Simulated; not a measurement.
# Sr2SnO4 (I4/mmm): Y_Sn, q = −1

Aim: the structure, spin and electronic states of Y_Sn in Sr2SnO4 (I4/mmm) with charge −1. The model is a cell of 56 host atoms with 1 Sn taken out and 1 Y put in.

Program: an electronic-structure code. Level of theory: plane-wave PAW DFT, PBEsol; relaxation and single points of a defect supercell at fixed charge in a uniform background. Results are calculated unless marked as measured.

### Step 1. The starting structure

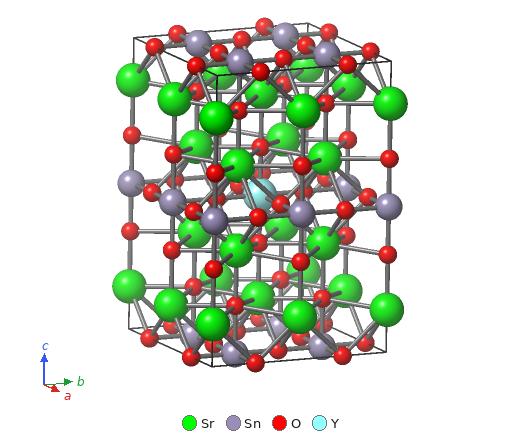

The starting structure, seen slightly off an axis (strontium green, tin purple, oxygen red, yttrium light teal). Some periodic images of atoms are drawn too.

The cell holds 56 atoms: 16 Sr, 7 Sn, 32 O and 1 Y. Cell: a = 8.118 Å, b = 8.118 Å, c = 12.521 Å, α = 90.0°, β = 90.0°, γ = 90.0°. It derives from Sr2SnO4 (space group I4/mmm). Nearest the centre at fractional (0.250, 0.750, 0.500): Y20 at 0.00 Å, O12 at 2.03 Å, O26 at 2.03 Å, O27 at 2.03 Å, O55 at 2.03 Å, O22 at 2.06 Å, O24 at 2.06 Å, Sr31 at 3.40 Å. The cell carries charge −1.

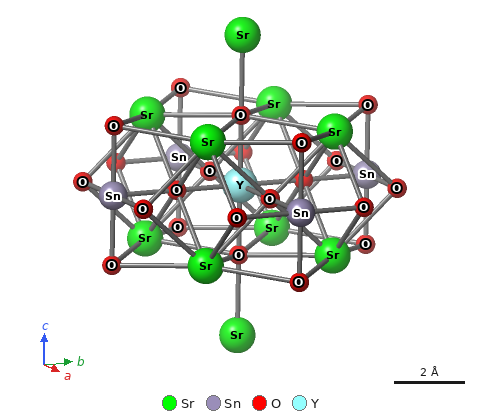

The atoms within 5 Å of the centre.

Coordinates:

```xyz
56
Lattice="8.1179 0.0000 0.0000 0.0000 8.1179 0.0000 0.0000 0.0000 12.5207" Properties=species:S:1:pos:R:3 pbc="T T T"
Sr    0.0000    0.0000    8.0886
Sr    2.0295    2.0295    1.8283
Sr    0.0000    0.0000    4.4321
Sr    2.0295    2.0295   10.6924
Sn    0.0000    0.0000    0.0000
Sn    2.0295    2.0295    6.2603
O     0.0000    0.0000   10.4600
O     2.0295    2.0295    4.1997
O     0.0000    0.0000    2.0607
O     2.0295    2.0295    8.3210
O     0.0000    2.0295    0.0000
O     2.0295    0.0000    6.2603
O     0.0000    2.0295    6.2603
O     2.0295    0.0000    0.0000
Sr    0.0000    4.0589    8.0886
Sr    2.0295    6.0884    1.8283
Sr    0.0000    4.0589    4.4321
Sr    2.0295    6.0884   10.6924
Sn    0.0000    4.0589    0.0000
Y     2.0295    6.0884    6.2603
O     0.0000    4.0589   10.4600
O     2.0295    6.0884    4.1997
O     0.0000    4.0589    2.0607
O     2.0295    6.0884    8.3210
O     0.0000    6.0884    0.0000
O     2.0295    4.0589    6.2603
O     0.0000    6.0884    6.2603
O     2.0295    4.0589    0.0000
Sr    4.0589    0.0000    8.0886
Sr    6.0884    2.0295    1.8283
Sr    4.0589    0.0000    4.4321
Sr    6.0884    2.0295   10.6924
Sn    4.0589    0.0000    0.0000
Sn    6.0884    2.0295    6.2603
O     4.0589    0.0000   10.4600
O     6.0884    2.0295    4.1997
O     4.0589    0.0000    2.0607
O     6.0884    2.0295    8.3210
O     4.0589    2.0295    0.0000
O     6.0884    0.0000    6.2603
O     4.0589    2.0295    6.2603
O     6.0884    0.0000    0.0000
Sr    4.0589    4.0589    8.0886
Sr    6.0884    6.0884    1.8283
Sr    4.0589    4.0589    4.4321
Sr    6.0884    6.0884   10.6924
Sn    4.0589    4.0589    0.0000
Sn    6.0884    6.0884    6.2603
O     4.0589    4.0589   10.4600
O     6.0884    6.0884    4.1997
O     4.0589    4.0589    2.0607
O     6.0884    6.0884    8.3210
O     4.0589    6.0884    0.0000
O     6.0884    4.0589    6.2603
O     4.0589    6.0884    6.2603
O     6.0884    4.0589    0.0000
```

The host's dielectric constants go in as inputs: (3.97, 3.97, 4.06) for the electrons alone, (40.36, 40.36, 12.61) with the ions, computed on the host (DFPT, PBEsol).

The cell's shortest repeat is 8.1 Å.

### Step 2. Geometry, PBEsol

Random displacements of about 0.05 Å break the site symmetry at the start, so that the relaxation can reach a distorted minimum if there is one. Forces are taken at one point at (¼, ¼, ¼). The cell holds 1 electron more than the neutral one, with a uniform background that keeps it neutral on the whole.

File qm1.relax/input.yaml:

```yaml
crystal:
  lattice:
    - [4.0589347, 0.0, 0.0]
    - [0.0, 4.0589347, 0.0]
    - [0.0, 0.0, 12.52065784]
  atoms:
    - { symbol: Sr, position: [0.0, 0.0, 0.6460198] }
    - { symbol: Sr, position: [0.5, 0.5, 0.1460198] }
    - { symbol: Sr, position: [0.0, 0.0, 0.3539802] }
    - { symbol: Sr, position: [0.5, 0.5, 0.8539802] }
    - { symbol: Sn, position: [0.0, 0.0, 0.0] }
    - { symbol: Sn, position: [0.5, 0.5, 0.5] }
    - { symbol: O, position: [0.0, 0.0, 0.83541901] }
    - { symbol: O, position: [0.5, 0.5, 0.33541901] }
    - { symbol: O, position: [0.0, 0.0, 0.16458099] }
    - { symbol: O, position: [0.5, 0.5, 0.66458099] }
    - { symbol: O, position: [0.0, 0.5, 0.0] }
    - { symbol: O, position: [0.5, 0.0, 0.5] }
    - { symbol: O, position: [0.0, 0.5, 0.5] }
    - { symbol: O, position: [0.5, 0.0, 0.0] }
  supercell: [2, 2, 1]
  defects: [{ substitution: { at: 19, symbol: "Y" } }]
total_charge: -1
basis:
  ecutwfc: 420
  xc_grid: 2
hamiltonian:
  xc: pbesol
kpoints:
  mp_grid: { grid: [1, 1, 1], shift: [0.25, 0.25, 0.25] }
scf:
  occupations: { method: fixed }
  max_iter: 100
output:
  forces: true
  charged_corrections:
    epsilon: [3.97, 3.97, 4.06]
    static_epsilon: [40.36, 40.36, 12.61]
relax:
  f_tol: 0.02
  max_steps: 80
  random_displacement: { amplitude: 0.05, seed: 7982 }
checkpoint:
  write: "../qm1.relax.run"
  compress: false
  write_wavefunctions: true
  write_every: 100000
```

Launch:

```sh
dft run input.yaml --threads 4 --pin off --max-ram 6594MiB --backend cpu --events-out ev --progress --plain --runs-dir out
```

Numbers of over 12 decimals in the logs are rounded to 6 here.

What it wrote:

```text
[... repeated set-up lines and file paths are left out, and long positions are rounded to six places ...]
Engine: dft, aarch64-unknown-linux-gnu
Pseudopotentials: kind: paw
Pseudopotential: Sr, paw, valence charge 10, recommended cutoff 420 eV (normal), Sr.paw
Pseudopotential: Sn, paw, valence charge 14, recommended cutoff 420 eV (normal), Sn.paw
Pseudopotential: O, paw, valence charge 6, recommended cutoff 420 eV (normal), O.paw
Pseudopotential: Y, paw, valence charge 11, recommended cutoff 420 eV (normal), Y.paw
Functional definition: PBEsol
  exchange = pbesol_x
  correlation = pbesol_c
Crystal: 56 atoms, lattice volume = 825.109 Å³
Basis set: ecut = 420 eV, 16097 PW (Γ), exchange–correlation on 120×120×180 points (8 copies of the dense FFT grid, shifted against one another)
Bands: 287, of which v1, the nominal top of the filled ones, is band 231 counted from 1 (230 counted from 0)
Symmetry: 1 space group operations
k-points: 1
Non-local potential: Sr, projectors of the file, l = 0: 3, l = 1: 2, l = 2: 2
Non-local potential: Sn, projectors of the file, l = 0: 2, l = 1: 2, l = 2: 2, l = 3: 2
Non-local potential: O, projectors of the file, l = 0: 2, l = 1: 2, l = 2: 1
Non-local potential: Y, projectors of the file, l = 0: 3, l = 1: 2, l = 2: 2, l = 3: 1
PAW form: soft (Blöchl's): semilocal exchange-correlation on the pseudo side does not see the compensation charge
PAW frozen core: Sr, regenerated for the run's functional, and the local potential with it (the file was generated under x = pbe(κ = 0.804, μ = 0.219515), c = pbe(β = 0.066725))
PAW frozen core: Sn, regenerated for the run's functional, and the local potential with it (the file was generated under x = pbe(κ = 0.804, μ = 0.219515), c = pbe(β = 0.066725))
PAW frozen core: O, regenerated for the run's functional, and the local potential with it (the file was generated under x = pbe(κ = 0.804, μ = 0.219515), c = pbe(β = 0.066725))
PAW frozen core: Y, regenerated for the run's functional, and the local potential with it (the file was generated under x = pbe(κ = 0.804, μ = 0.219515), c = pbe(β = 0.066725))
PAW one-centre angular grid: Sr, 110 points (default); XC on 64 Gauss nodes
PAW one-centre angular grid: Sn, 590 points (default); XC on 64 Gauss nodes
PAW one-centre angular grid: O, 110 points (default); XC on 64 Gauss nodes
PAW one-centre angular grid: Y, 590 points (default); XC on 64 Gauss nodes
Initial density: superposition of atomic densities (neutral atoms scaled as one to the charged cell's electrons: chi_scale 0, normalization atom), corrected by the library's trained network
Initial wavefunctions: pseudopotential atomic-orbital guess
Functional: x = pbesol(κ = 0.804, μ = 0.123457), c = pbesol(β = 0.046)
SCF iter   1: F=—  HF=-119313.870928 eV  |F-HF|=—  |Δ(HF+E_count)|=         —  Δρ=1.82e-2  dr2=2.39e0  ethr=1.77e-3  ⟨swp⟩=6.0  Hψ=1178  notcnv=0  defer=54
preconditioner: auto → Resta (q_TF=auto, 2.477 Å⁻¹)  ε∞=3.5  [insulator: Δε(μ)=2.789 eV  Ē_g=16.808 eV  n_scr=204 (ndim 8)  ℏωp=26.7 eV  f_vac=0.026  ε∞_Penn≈3.5]
SCF iter   2: F=—  HF=-119313.268132 eV  |F-HF|=—  |Δ(HF+E_count)|=   6.03e-1  Δρ=4.72e-3  dr2=1.38e-1  ethr=5.17e-4  ⟨swp⟩=3.0  Hψ=413  notcnv=0  defer=54
SCF iter   3: F=—  HF=-119313.232157 eV  |F-HF|=—  |Δ(HF+E_count)|=   3.60e-2  Δρ=1.72e-3  dr2=3.04e-2  ethr=2.99e-5  ⟨swp⟩=3.0  Hψ=417  notcnv=0  defer=54
SCF iter   4: F=—  HF=-119313.226525 eV  |F-HF|=—  |Δ(HF+E_count)|=   5.63e-3  Δρ=1.09e-3  dr2=1.06e-2  ethr=6.59e-6  ⟨swp⟩=3.0  Hψ=444  notcnv=0  defer=54
SCF iter   5: F=—  HF=-119313.224577 eV  |F-HF|=—  |Δ(HF+E_count)|=   1.95e-3  Δρ=2.75e-4  dr2=5.52e-4  ethr=2.29e-6  ⟨swp⟩=2.0  Hψ=340  notcnv=0  defer=54
SCF iter   6: F=—  HF=-119313.225109 eV  |F-HF|=—  |Δ(HF+E_count)|=   5.32e-4  Δρ=1.01e-4  dr2=8.96e-5  ethr=1.19e-7  ⟨swp⟩=3.0  Hψ=600  notcnv=0  defer=54
SCF iter   7: F=—  HF=-119313.225131 eV  |F-HF|=—  |Δ(HF+E_count)|=   2.21e-5  Δρ=7.21e-5  dr2=3.70e-5  ethr=1.94e-8  ⟨swp⟩=2.0  Hψ=416  notcnv=0  defer=54
SCF iter   8: F=-119313.225131 eV  HF=-119313.225130 eV  |F-HF|=1.50e-6  |Δ(HF+E_count)|=   1.27e-6  Δρ=1.55e-5  dr2=2.09e-6  ethr=2.16e-9  ⟨swp⟩=3.0  Hψ=1022  notcnv=0
SCF 1 converged in 8 iterations: F = -119313.225131 eV  dr2 = 2.09e-6
  greatest PAW one-centre occupation: 0.997 electrons in one spin orbital (limit 2), on the Sn atom at site 5 (counted from 0), in its partial waves of l = 2
relax step   1: F+E_penalty+E_count = -119313.22513113 eV  Δ(F+E_penalty+E_count) = +0.000e0 eV  max|allowed force component| = 4.838e0 eV/Å  Δτ_max = 0.0000 Å  (8 SCF iters, dr2 threshold 1.00e-5 eV, accepted)
[... the SCF cycles and remarks between the steps are left out from here to the last step ...]
relax step   2: F+E_penalty+E_count = -119314.77574156 eV  Δ(F+E_penalty+E_count) = -1.551e0 eV  max|allowed force component| = 9.842e-1 eV/Å  Δτ_max = 0.1937 Å  (7 SCF iters, dr2 threshold 1.00e-4 eV, accepted)
relax step   3: F+E_penalty+E_count = -119315.26661935 eV  Δ(F+E_penalty+E_count) = -4.909e-1 eV  max|allowed force component| = 3.903e-1 eV/Å  Δτ_max = 0.2000 Å  (7 SCF iters, dr2 threshold 6.05e-5 eV, accepted)
relax step   4: F+E_penalty+E_count = -119315.78755398 eV  Δ(F+E_penalty+E_count) = -5.209e-1 eV  max|allowed force component| = 2.414e-1 eV/Å  Δτ_max = 0.2000 Å  (8 SCF iters, dr2 threshold 9.52e-6 eV, accepted)
relax step   5: F+E_penalty+E_count = -119315.83002359 eV  Δ(F+E_penalty+E_count) = -4.247e-2 eV  max|allowed force component| = 5.085e-1 eV/Å  Δτ_max = 0.1951 Å  (8 SCF iters, dr2 threshold 9.16e-6 eV, accepted)
relax step   6: F+E_penalty+E_count = -119316.13495928 eV  Δ(F+E_penalty+E_count) = -3.049e-1 eV  max|allowed force component| = 1.224e-1 eV/Å  Δτ_max = 0.2000 Å  (7 SCF iters, dr2 threshold 9.90e-5 eV, accepted)
relax step   7: F+E_penalty+E_count = -119316.18779599 eV  Δ(F+E_penalty+E_count) = -5.284e-2 eV  max|allowed force component| = 2.764e-2 eV/Å  Δτ_max = 0.1173 Å  (9 SCF iters, dr2 threshold 9.36e-7 eV, accepted)
relax step   8: F+E_penalty+E_count = -119316.19285667 eV  Δ(F+E_penalty+E_count) = -5.061e-3 eV  max|allowed force component| = 2.761e-2 eV/Å  Δτ_max = 0.0934 Å  (9 SCF iters, accepted)
relax step   9: F+E_penalty+E_count = -119316.21378980 eV  Δ(F+E_penalty+E_count) = -2.093e-2 eV  max|allowed force component| = 2.156e-2 eV/Å  Δτ_max = 0.1195 Å  (9 SCF iters, accepted)
relax step  10: F+E_penalty+E_count = -119316.04667624 eV  Δ(F+E_penalty+E_count) = +1.671e-1 eV  max|allowed force component| = 4.579e-1 eV/Å  Δτ_max = 0.1952 Å  (10 SCF iters, rejected (line search))
relax step  11: F+E_penalty+E_count = -119316.21794135 eV  Δ(F+E_penalty+E_count) = -4.152e-3 eV  max|allowed force component| = 6.628e-3 eV/Å  Δτ_max = 0.0344 Å  (10 SCF iters, accepted)
relax step  12: F+E_penalty+E_count = -119316.21726716 eV  Δ(F+E_penalty+E_count) = +6.742e-4 eV  max|allowed force component| = 4.257e-2 eV/Å  Δτ_max = 0.0281 Å  (8 SCF iters, rejected (line search))
SCF iter   1: F=—  HF=-119316.218554 eV  |F-HF|=—  |Δ(HF+E_count)|=         —  Δρ=1.07e-3  dr2=5.68e-3  ethr=9.37e-6  ⟨swp⟩=6.0  Hψ=578  notcnv=0  defer=54
SCF iter   2: F=—  HF=-119316.217810 eV  |F-HF|=—  |Δ(HF+E_count)|=   7.44e-4  Δρ=5.18e-4  dr2=1.49e-3  ethr=1.23e-6  ⟨swp⟩=2.0  Hψ=386  notcnv=0  defer=54
SCF iter   3: F=—  HF=-119316.217704 eV  |F-HF|=—  |Δ(HF+E_count)|=   1.06e-4  Δρ=3.06e-4  dr2=6.70e-4  ethr=3.22e-7  ⟨swp⟩=2.0  Hψ=407  notcnv=0  defer=54
SCF iter   4: F=—  HF=-119316.217560 eV  |F-HF|=—  |Δ(HF+E_count)|=   1.44e-4  Δρ=6.17e-5  dr2=2.65e-5  ethr=1.45e-7  ⟨swp⟩=2.0  Hψ=395  notcnv=0  defer=53
SCF iter   5: F=—  HF=-119316.218238 eV  |F-HF|=—  |Δ(HF+E_count)|=   6.78e-4  Δρ=2.22e-5  dr2=3.61e-6  ethr=5.74e-9  ⟨swp⟩=2.0  Hψ=424  notcnv=0  defer=51
SCF iter   6: F=—  HF=-119316.218238 eV  |F-HF|=—  |Δ(HF+E_count)|=   8.62e-8  Δρ=9.75e-6  dr2=6.44e-7  ethr=7.82e-10  ⟨swp⟩=2.0  Hψ=446  notcnv=0  defer=51
SCF iter   7: F=-119316.218238 eV  HF=-119316.218238 eV  |F-HF|=3.63e-8  |Δ(HF+E_count)|=   3.16e-8  Δρ=3.80e-6  dr2=8.65e-8  ethr=2.16e-11  ⟨swp⟩=3.0  Hψ=1021  notcnv=0
SCF 13 converged in 7 iterations: F = -119316.218238 eV  dr2 = 8.65e-8
relax step  13: F+E_penalty+E_count = -119316.21823773 eV  Δ(F+E_penalty+E_count) = -2.964e-4 eV  max|allowed force component| = 1.948e-2 eV/Å  Δτ_max = 0.0139 Å  (7 SCF iters, accepted)
NSCF: frozen V_eff on 1 k-points
the band table was solved once a step of the walk had ended and its energy, with any forces and stress, was formed, with the checks that follow a solve (1381 applications of the Hamiltonian). They found nothing against the state; [...]
SCF converged after 7 iterations
Free energy (F): -119316.218238 eV
Harris-Foulkes:  -119316.218238 eV  (|F-HF|=3.63e-8)
Internal energy: -119316.218238 eV  (E = F + TS)
E sigma→0 (E₀):  -119316.218238 eV
Fermi energy:    8.532651 eV
--- Per-component energies (eV) ---
  E_band       = -1453.316606
  E_kinetic    = 11226.328181
  E_local      = -28927.732152  (includes V_loc(G=0)·N_el)
  E_nonlocal   = 4664.472121
  E_hartree    = 11276.410417
  E_xc         = -7936.521026
  E_vxc        = -6502.357623  (∫ρ·V_xc dr)
  E_paw        = -78494.787555  (= ΣΔE_a)
  E_vpaw       = -4466.927609  (= ΣTr[D̂ρ^β])
  E_aug_tail   = 0.078147  (compensation charges beyond the density's cutoff)
  E_ewald      = -31129.887793
  E_core_change = 5.421423  (= ΣΔE_core)
  E_smearing   = -0.000000  (= −TS)
  E_closure    = -0.000000  (closes the sum)
  E_deformation_potential = -18.663048  (in the stress; not in F)
  Σ components = -119316.218238   (vs F -119316.218238, Δ=0.00e0)
--- Forces (eV/Å), atoms counted from 1 ---
  atom   1  Sr     0.00177545    -0.00913267     0.00395224
  atom   2  Sr     0.00731379    -0.00533830     0.00522830
  atom   3  Sr    -0.00521743    -0.00237481    -0.00271972
  [... 8 atoms left out ...]
  atom  12  O      0.00055500     0.00058967    -0.00358481
  [... 4 atoms left out ...]
  atom  17  Sr     0.00039413     0.00251227     0.00233866
  [... 2 atoms left out ...]
  atom  20  Y     -0.00062226     0.00148205     0.00050098
  [... 1 atom left out ...]
  atom  22  O     -0.00465809     0.00247256    -0.00280010
  [... 1 atom left out ...]
  atom  24  O      0.00542691    -0.00323196     0.00030659
  [... 1 atom left out ...]
  atom  26  O     -0.00067847    -0.00100399     0.00321775
  atom  27  O      0.00032193    -0.00017017    -0.00394940
  [... 3 atoms left out ...]
  atom  31  Sr     0.00495571    -0.01055928    -0.00327185
  [... 23 atoms left out ...]
  atom  55  O      0.00025954     0.00019891     0.00306267
  [... 1 atom left out ...]
  max |Σ_I F_I| component: 1.06e-5 eV/Å
--- Charged-cell corrections in eV (Makov–Payne, q = -1.000 e, ε = [40.360, 40.360, 12.610]) ---
  F (periodic)     = -119316.218238  (uncorrected; the corrections below are reported, never added to it)
  E_corr1          = +0.039735  (monopole, q²α_M/2ε̄L, of the cell on which ε is isotropic)
  F Makov-Payne    = -119316.178503  (F + E_corr1; no measured alignment; for a localised charge, not one spread in a band: unchecked)
  no potential alignment in this run, which stands beside a crystal: run the host's input off dft write-host-input, and read the two finished runs by dft place-levels (neither reads a slab, a wire or a sheet, whose cell leaves a vacuum)
--- Band table (eV) ---
  k-point 0: bands = ["-30.0831", "-23.8919", "-23.8810", "-23.8718", [... 279 left out ...] "16.6113", "16.6299", "16.6993", "16.7789"]
--- Relaxed structure (13 steps of the walk, 11 accepted, 0 SCFs on fresh bases) ---
  F+E_penalty+E_count = -119316.21823773 eV   max|allowed force component| = 1.948e-2 eV/Å
  atoms:
    - { symbol: Sr, position: [-0.019945, 0.001681, 0.649152] }
    - { symbol: Sr, position: [0.250350, 0.262707, 0.147397] }
    - { symbol: Sr, position: [0.021068, -0.000139, 0.348773] }
    [... 8 atoms left out ...]
    - { symbol: O, position: [0.216433, 0.010228, 0.527907] }
    [... 4 atoms left out ...]
    - { symbol: Sr, position: [-0.008649, 0.499892, 0.352215] }
    [... 2 atoms left out ...]
    - { symbol: Y, position: [0.250322, 0.750124, 0.500189] }
    [... 1 atom left out ...]
    - { symbol: O, position: [0.249825, 0.800871, 0.324377] }
    [... 1 atom left out ...]
    - { symbol: O, position: [0.250810, 0.699408, 0.676017] }
    [... 1 atom left out ...]
    - { symbol: O, position: [0.284223, 0.490022, 0.472478] }
    - { symbol: O, position: [-0.009234, 0.712960, 0.501033] }
    [... 3 atoms left out ...]
    - { symbol: Sr, position: [0.489404, -0.001568, 0.349424] }
    [... 23 atoms left out ...]
    - { symbol: O, position: [0.509881, 0.787266, 0.499345] }
    [... 1 atom left out ...]
```

Elapsed: 2.7 min, on 4 threads of Arm Neoverse V2, shared host; peak memory 1.6 GiB; 10 min of CPU time.

Step by step:

```tsv
step	energy less that of the first step (eV)	largest force component (eV/Å)
1	0.0000	4.8375
2	-1.5506	0.9842
3	-2.0415	0.3903
4	-2.5624	0.2414
5	-2.6049	0.5085
6	-2.9098	0.1224
7	-2.9627	0.0276
8	-2.9677	0.0276
9	-2.9887	0.0216
10	-2.8215	0.4579
11	-2.9928	0.0066
12	-2.9921	0.0426
13	-2.9931	0.0195
```

Relaxation steps 10, 12 were tried and not accepted.

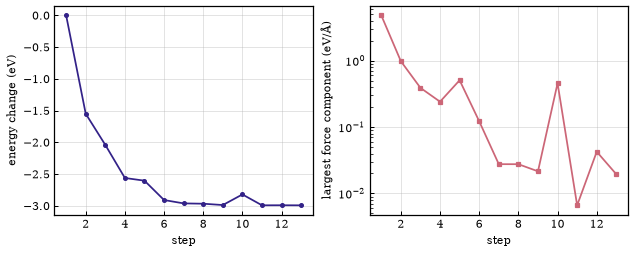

Energy and largest force along the relaxation.

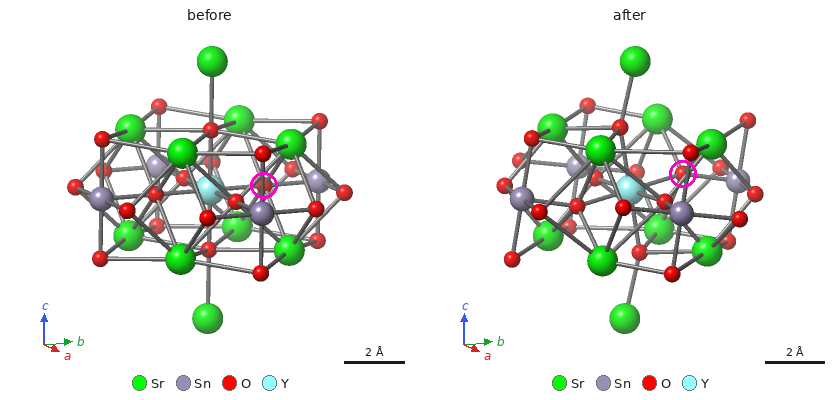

Before and after: the atoms that start within 5 Å of the centre. O12, which moves most, is ringed if it is among them.

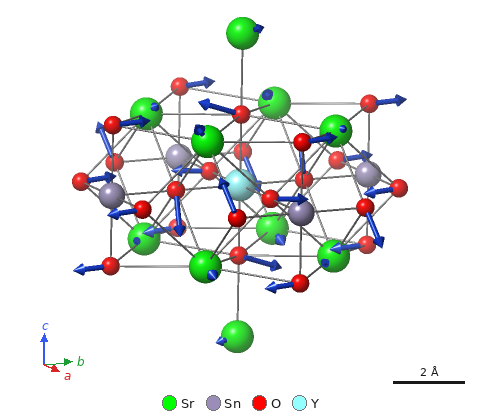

Displacements in the relaxation from the typed sites near the centre, exaggerated, the mean shift taken out; the longest in the cell stands for 0.45 Å.

The atoms that moved most (Å, from the sites as typed, ahead of the random displacement, the mean shift of all atoms taken out):

```tsv
atom	dx	dy	dz	length
O12	-0.275	0.082	0.347	0.450
O26	0.275	-0.082	-0.347	0.450
O22	-0.004	0.412	-0.141	0.435
O24	0.004	-0.412	0.141	0.435
O54	-0.309	-0.016	0.292	0.425
O40	0.309	0.016	-0.292	0.425
O42	0.000	0.000	-0.400	0.400
O56	0.000	0.000	0.400	0.400
```

The largest force component ends at 0.0195 eV/Å, within the tolerance of 0.02 eV/Å. The energy fell by 2.99 eV, counted from the randomly displaced start.

Neighbours of Y20 at the end:

```tsv
atom	distance (Å)
O55	2.129
O27	2.129
O26	2.157
O12	2.157
O22	2.240
O24	2.240
Sr43	3.341
Sr3	3.342
Sr15	3.375
Sr31	3.375
```

[end of part 1 of 2]

[Logs are printed without paths, hosts, clocks, repeated set-up lines and the standing remarks that a program may print on its own settings, such as how far it seeks lower states.]

[Hosts, paths, dates, database ids (printed as entryN), source tags and the programs' standing remarks are cut or masked in the printed files.]

[A defect's name tells the site on which it was built; relaxed atoms can leave that site.]

[For some hosts the program warned that the k-mesh of the response run may be too coarse for force constants and the static dielectric constant; such warnings are not shown here.]
